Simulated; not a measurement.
# Angle-resolved view of the (111) face of CsCl-type YCu (slab Y6Cu5), part 4 of 4

Aim: the bands that angle-resolved photoemission would see on the (111) face of CsCl-type YCu (slab Y6Cu5), and the vacuum level.

DFT, LDA, plane-wave PAW, default files, scalar-relativistic.

So far, work function, upper face (eV): step 3 (relaxing the atoms) 2.76; step 4 (layer-resolved bands, DOS and potential) 2.75; step 6 (a slab without images along the normal) 2.75.

## Step 7: Constant-energy maps

Analysers record intensity over the zone at fixed energy, so the same weights are taken on a square grid of wave vectors.

input.yaml

```yaml
crystal:
  lattice:
    - [4.8905136848, 0.0, 0.0]
    - [2.4452568424, 4.2353090886, 0.0]
    - [0.0, 0.0, 25.9827192565]
  atoms:
    - { symbol: "Y", position: [1.0, 0.0, 0.6825896934] }
    - { symbol: Cu, position: [0.3333333333, 0.3333333333, 0.6459232457] }
    - { symbol: "Y", position: [0.6666666667, 0.6666666667, 0.6099737104] }
    - { symbol: Cu, position: [1.0, 0.0, 0.57684122] }
    - { symbol: "Y", position: [0.3333333333, 0.3333333333, 0.53842061] }
    - { symbol: Cu, position: [0.6666666667, 0.6666666667, 0.5] }
    - { symbol: "Y", position: [1.0, 0.0, 0.46157939] }
    - { symbol: Cu, position: [0.3333333333, 0.3333333333, 0.4228757809] }
    - { symbol: "Y", position: [0.6666666667, 0.6666666667, 0.3899212809] }
    - { symbol: Cu, position: [1.0, 0.0, 0.3540342003] }
    - { symbol: "Y", position: [0.3333333333, 0.3333333333, 0.317179666] }
kpoints:
  mp_grid: { grid: [12, 12, 1] }
scf:
  occupations: { method: fermi_dirac, width: 0.05 }
  n_extra_bands: 15
hamiltonian:
  xc: lda
  pseudopotentials: { kind: paw }
output:
  forces: true
  write_potential: true
  volumetric_format: []
  eigenstates:
    kpoints:
      - [0.2839185, 0.0218145, 0.0]
      - [0.3555267, 0.0576186, 0.0]
      - [0.4271348, 0.0934227, 0.0]
      - [0.498743, 0.1292267, 0.0]
      - [-0.4296489, 0.1650308, 0.0]
      - [-0.3580407, 0.2008349, 0.0]
      # [... 115 more points ...]
      - [-0.0716081, -0.0358041, 0.0]
      - [0.0, 0.0, 0.0]
    e_range: [-3.0, 1.5]
    unfold:
      supercell_matrix: [[1, 0, 0], [0, 1, 0], [0, 0, 1]]
      layers:
        axis: 3
        edges: [0.163231, 0.406398, 0.410702, 0.589067, 0.593407, 0.836538]
```

Run with:

```console
$ dft run input.yaml --threads 4 --pin off --max-ram 14336MiB --backend cpu --events-out ev --progress --plain --runs-dir out
```

Numbers of over 12 decimals in the logs are rounded to 6 here.

The log of the run:

```text
[...]
Crystal: 11 atoms, lattice volume = 538.176 Å³
Basis set: ecut = 420 eV, 10545 PW (Γ)
Bands: 96, of which v1, the nominal top of the filled ones, is band 81 counted from 1 (80 counted from 0)
Symmetry: 6 space group operations
[...]
k-points: 19 of 144 (time reversal used)
[...]
SCF iter   1: F=—  HF=-55251.049189 eV  |F-HF|=—  |Δ(HF+E_count)|=         —  Δρ=7.45e-3  dr2=5.30e-1  ethr=1.77e-3  ⟨swp⟩=7.5  Hψ=7045  notcnv=0  defer=3
[...]
SCF iter  11: F=-55250.991202 eV  HF=-55250.991202 eV  |F-HF|=6.72e-8  |Δ(HF+E_count)|=   3.08e-8  Δρ=4.30e-6  dr2=6.90e-8  ethr=6.21e-11  ⟨swp⟩=16.8  Hψ=12902  notcnv=0
SCF 1 converged in 11 iterations: F = -55250.991202 eV  dr2 = 6.90e-8
[...]
SCF converged after 11 iterations
Free energy (F): -55250.991202 eV
[...]
Internal energy: -55250.926754 eV  (E = F + TS)
E sigma→0 (E₀):  -55250.958978 eV
Entropy (-TS):   -0.064447 eV (-5.859 meV/atom)
Fermi energy:    3.778750 eV
[...]
--- Forces (eV/Å), atoms counted from 1 ---
  atom   1  Y      0.00000000    -0.00000000    -0.00111949
  atom   2  Cu     0.00000000    -0.00000000     0.04875661
  atom   3  Y     -0.00000000    -0.00000000    -0.05006806
  atom   4  Cu    -0.00000000     0.00000000    -0.01779398
  atom   5  Y      0.00000000    -0.00000000    -0.18963680
  atom   6  Cu    -0.00000000     0.00000000    -0.00228321
  atom   7  Y      0.00000000     0.00000000     0.17682818
  atom   8  Cu     0.00000000    -0.00000000     0.02405406
  atom   9  Y      0.00000000     0.00000000     0.05215591
  atom  10  Cu    -0.00000000    -0.00000000    -0.04845274
  atom  11  Y     -0.00000000     0.00000000     0.00748305
  max |Σ_I F_I| component: 7.65e-5 eV/Å
--- Band table (eV; the first three rows and the last of 19) ---
  k-point 0: bands = [... 77 lower, 2.8459, 2.8459, 3.8509, 3.8509, 3.9683, 4.0471, 4.1733, 4.1733, ... 11 higher]
  k-point 1: bands = [... 77 lower, 2.7802, 2.9044, 3.6457, 3.8859, 4.0630, 4.0757, 4.1684, 4.1710, ... 11 higher]
  k-point 2: bands = [... 77 lower, 2.7150, 3.0739, 3.3201, 3.8341, 3.9793, 4.0545, 4.1688, 4.1898, ... 11 higher]
  k-point 18: bands = [... 77 lower, 2.7470, 3.3380, 3.3395, 4.0192, 4.1084, 4.2079, 4.2085, 4.6491, ... 11 higher]
```

Run time: 4.3 min. Hardware: 4 threads of Arm Neoverse V2, shared host; peak memory 3.4 GiB.

This step gave:

| Property | Result |
| --- | --- |
| Fermi energy | 3.779 eV |
| work function, upper face | 2.752 eV |
| work function, lower face | 2.752 eV |

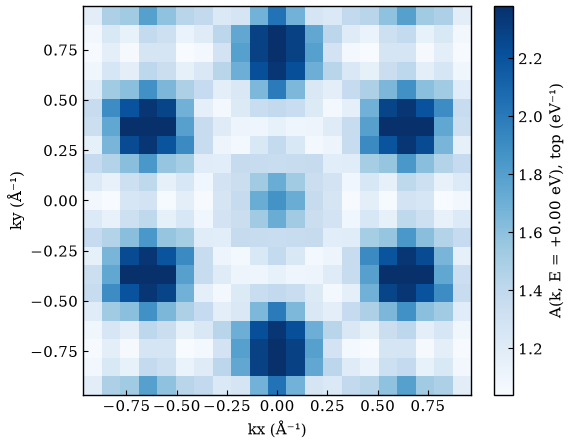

A(k, E = +0.00 eV), top over kx and ky. Zero: Fermi level; centre [0, 0, 0]; axes [1, 0, 0], [0, 1, 0].

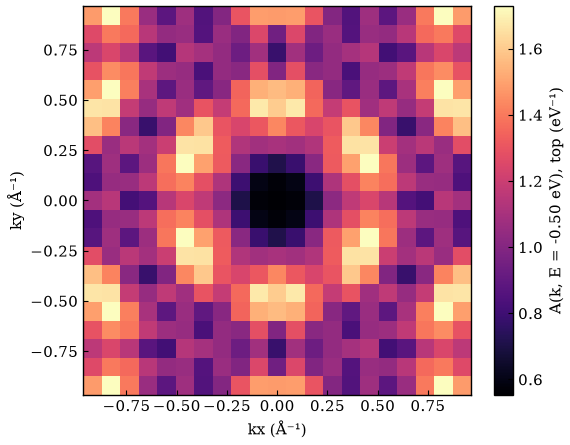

A(k, E = -0.50 eV), top over kx and ky. Zero: Fermi level; centre [0, 0, 0]; axes [1, 0, 0], [0, 1, 0].

Levels are drawn here with a half width of 0.2 eV, so heights of A(k,E) don't compare between steps with other widths.

In the map at +0.00 eV the intensity peaks 0.83 Å⁻¹ from the map's centre (the map runs past the first zone), and 100 % of the points pass 30 % of that peak; the grid step of 0.09 Å⁻¹ is coarse against sharp contours.

## Step 8: Summary of results

```yaml
work_function: 2.75 eV
cu_3d_centre_of_the_filled_part_above_minus_10_ev_from_the_plotted_curve_middle: -3.18 eV
y_4d_centre_of_the_filled_part_above_minus_10_ev_from_the_plotted_curve_middle: -2.03 eV
y_4d_centre_of_the_filled_part_above_minus_10_ev_from_the_plotted_curve_layer_1: -1.52 eV
y_4d_centre_of_the_filled_part_above_minus_10_ev_from_the_plotted_curve_layer_3: -1.90 eV
y_core_shifts_among_the_listed_atoms_from_the_last_listed_one: -0.10 to +0.77 eV
```

In words: The Fermi level of the (111) face of CsCl-type YCu (slab Y6Cu5) lies 2.75 eV below the vacuum. Only the strongest levels a point were stored, too few to count surface states. Core shifts: Y -0.10 to +0.77 eV. Among the sites run, the most bound Y 3d level is that of Y1 (layer 1), bonded to 4 Cu and 3 Y; the least bound, 0.87 eV shallower, that of Y3 (layer 3), bonded to 7 Cu and 6 Y. At 21.2 eV the valence spectrum has its highest listed peaks within 10.8 eV at 0.3 eV (Y 4d), 2.5 eV (Y 4d) and 3.2 eV (Cu 3d). At 1486.7 eV the valence spectrum has its highest listed peak within 13 eV at 3.2 eV (Cu 3d), and the deeper Y 4p line at 22.5 eV is higher still (without the spin–orbit splitting that a measurement shows). The shell named is the one with most of the intensity, cross sections included, not always the one with most states there. With Coulomb interaction cut along the normal, the work function stays within 0.02 eV. The structure comes from a computed Materials Project entry, not from a measurement. Small or evenly spaced maxima in the DOS and spectra can be ripples of the k-mesh or the slab's few quantum-well levels. The slab's own atoms span 9.5 Å, so bulk bands appear as a few quantum-well levels, and states of the two faces can mix.

[Logs are printed without paths, hosts, clocks, repeated set-up lines and the standing remarks that a program may print on its own settings, such as how far it seeks lower states.]

[Hosts, paths, dates, database ids (printed as entryN), source tags and the programs' standing remarks are cut or masked in the printed files.]

[Maps of the electrostatic potential energy from the program leave out the sawtooth potential of an applied field or a dipole correction, so their vacuum need not be flat; work functions include it.]
